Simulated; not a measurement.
# MnCoP: which moments are parallel?

MnCoP, orthorhombic, space group Pnma (No. 62). Collinear spins, PBEsol. Arrows show the moments; their direction in space is only a way to draw them. Other atoms are drawn small. Thin lines mark a cell that repeats in the calculation.

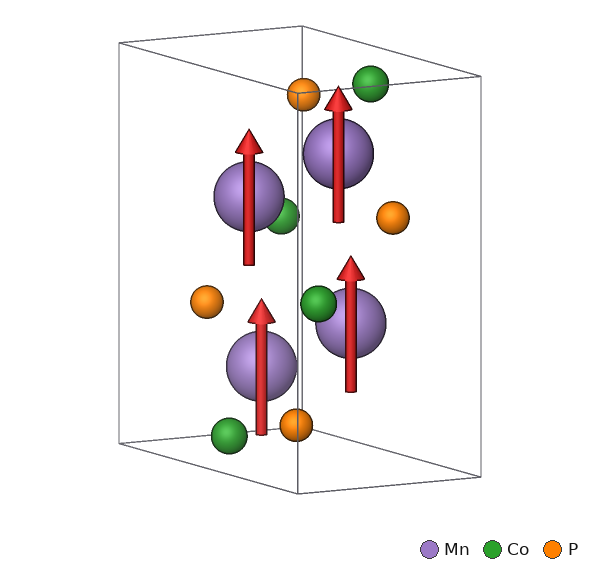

The Mn atoms carry 2.70 μB each, as the program attributes them to the atoms. Weaker moments, up to 0.31 μB on Co, have no arrow. All Mn moments point the same way: the order is ferromagnetic. Whether this order is the lowest in energy takes runs of other orders to tell.

The run (SCF, PBEsol, spin-polarised, MnCoP, 12 atoms, k-mesh 8×14×8, cutoff 420 eV) took 2.3 min on 8 threads of Arm Neoverse N1, shared host.
